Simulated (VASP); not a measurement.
# BiTeBr: electron bands

BiTeBr (space group P3m1, No. 156), with a = 4.310 Å and c = 6.808 Å. The plot shows bands taken from an LDA calculation with spin–orbit coupling by VASP (a plane-wave cutoff of 350 eV and 6 × 6 × 4 k-points). Dots are the computed points. Zero is the top of the valence band.

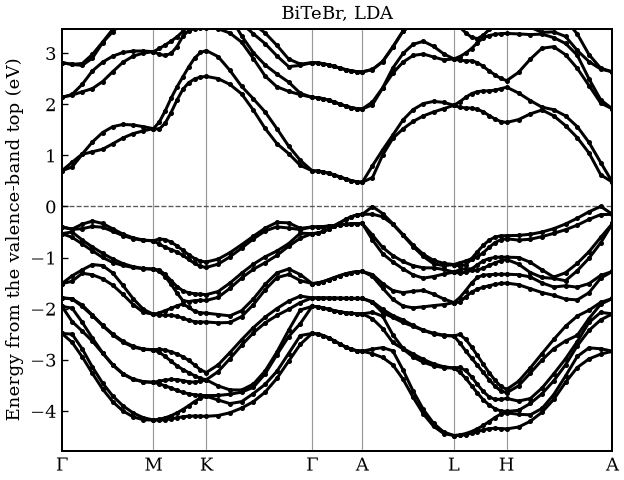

## Questions

1. Where on the path is the highest filled state?
2. Where does the lowest empty state lie?
3. Is the gap on this path direct, and how large is it?

## Answers

1. Between A and H (about 11 % of the way from A). Another maximum, between A and L (about 11 % of the way from A), lies only 2 meV lower.
2. At A.
3. Indirect, 0.47 eV; the smallest vertical gap is 0.57 eV.

Gaps from LDA tend to fall short of measured ones, often by a third or more.

The run (VASP, SCF and bands, LDA, spin-orbit, BiTeBr, 3 atoms, k-mesh 6×6×4, cutoff 350 eV) took 2.2 min on 4 MPI ranks of Intel Xeon Platinum 8375C at 2.90GHz (Ice Lake), shared host.
